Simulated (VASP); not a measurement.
# Ta₂Se: electron bands

Ta₂Se (space group P4/nmm, No. 129), with a = 3.463 Å and c = 10.087 Å. These bands were computed with PBEsol in VASP (9 × 9 × 3 k-points). Zero is the Fermi level.

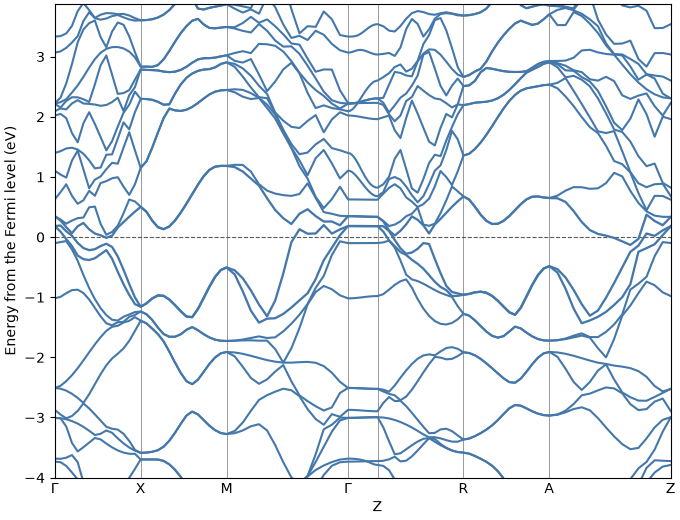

There is no gap: three bands pass through the Fermi level on the path. The lowest of them runs from −1.43 eV between A and Z (about 27 % of the way from A) to 0.18 eV at Γ. Another, higher up, runs from −1.33 eV between M and X (about 40 % of the way from M) to 0.20 eV between Γ and M (about 20 % of the way from Γ). Spin–orbit coupling is left out; with Ta in the crystal it would split and shift some of these bands, gaps included.

Run time: 79 s on 4 MPI ranks of Intel Xeon Platinum 8375C at 2.90GHz (Ice Lake), shared host (VASP, SCF and bands, PBEsol, Ta2Se, 6 atoms, k-mesh 9×9×3, cutoff 400 eV).
